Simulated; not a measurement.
# Mg on the Zn site in ZnS: how the atoms around it move

Mg on the Zn site in ZnS, a crystal with space group F4̄3m: charge state −1, in a supercell of 54 atoms whose total spin moment was set to 1 μB. The atoms were relaxed with r²SCAN.

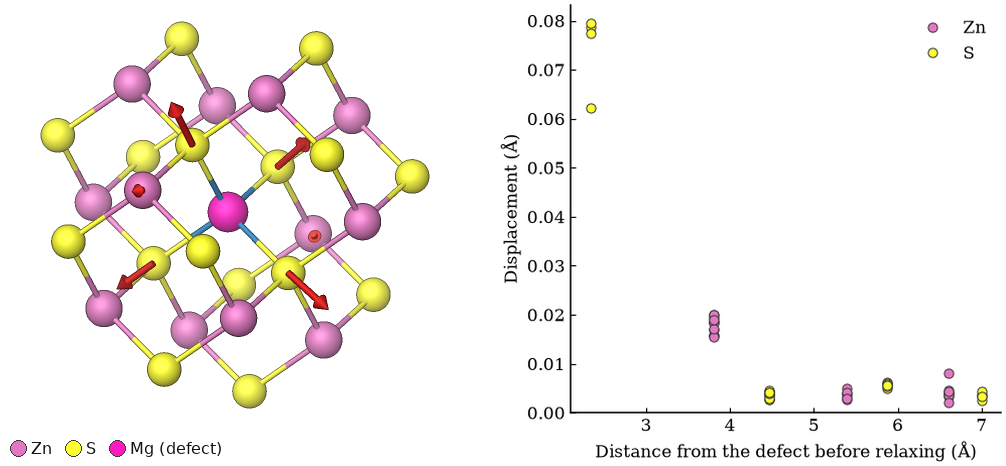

Left: the surroundings of the defect before relaxing, with arrows 19 times as long as the displacements. Right: how far each other atom moves.

The nearest neighbours of the Mg atom are four S. Their distance from it grows from 2.33 to 2.41 Å on average. The largest displacement of another atom is 0.08 Å; beyond 5.7 Å, half the shortest distance between a defect and its periodic image, no atom moves by more than 0.01 Å.

Cost of the run (relaxation of atoms, r2SCAN, spin-polarised, MgZn26S27, 54 atoms, charge -1, k-mesh 1×1×1, cutoff 500 eV): 6.3 min of wall time on 4 threads of Arm Neoverse V1, shared host.
